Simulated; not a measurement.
# CsLuS₂: does the functional matter for S of electrons?

CsLuS₂ in the trigonal space group R3̄m; a = 3.951 Å and c = 23.720 Å. The same cell, computed in the unnamed code with PBEsol and r²SCAN; rigid bands, constant relaxation time.

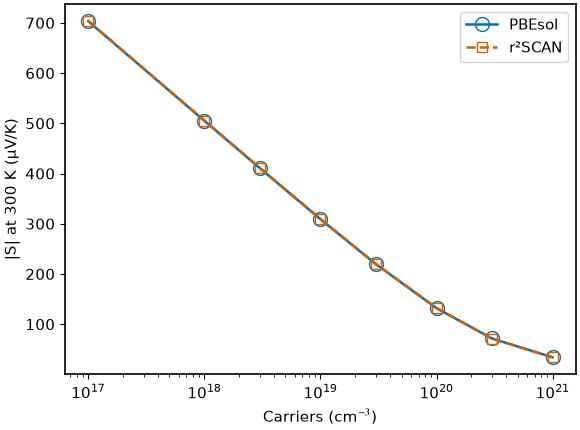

```
functional  gap (eV)  |S| at 10²⁰ cm⁻³ (µV/K)
    PBEsol      1.85                      132
    r²SCAN      2.35                      132
```

The gap ranges from 1.85 to 2.35 eV, but |S| of electrons at 10²⁰ cm⁻³ differs by less than 1 µV/K: with one kind of carrier S depends on the shape of its own band edge, not on the gap. The structure is taken as given: this run doesn't tell whether it is the form that the compound takes at room conditions.

Wall times in the study that this comes from, which may hold more runs than are used here (unnamed code, CsLuS2, 4 atoms), all on 2 threads of Intel Xeon 6975P-C (Granite Rapids), shared host:

| run | level | k-mesh | cutoff | dense mesh | runs | wall time |
| --- | --- | --- | --- | --- | --- | --- |
| SCF | PBEsol | 6×6×6 | 420 eV | – | 1 | 1.9 s |
| cell relaxation | PBEsol | 9×9×9 | 420 eV | – | 2 | 14 to 22 s each |
| SCF | PBEsol | 9×9×9 | 420 eV | – | 1 | 4.2 s |
| SCF, dense-mesh levels and bands, from a saved state | PBEsol | 9×9×9 | 420 eV | 18×18×18 | 1 | 20 s |
| SCF and states at listed k-points, from a saved state | PBEsol | 9×9×9 | 420 eV | – | 1 | 8.3 s |
| SCF | r2SCAN | 9×9×9 | 500 eV | – | 1 | 11 s |
| SCF, dense-mesh levels and bands, from a saved state | r2SCAN | 9×9×9 | 500 eV | 18×18×18 | 1 | 37 s |
| SCF and states at listed k-points, from a saved state | r2SCAN | 9×9×9 | 500 eV | – | 1 | 13 s |
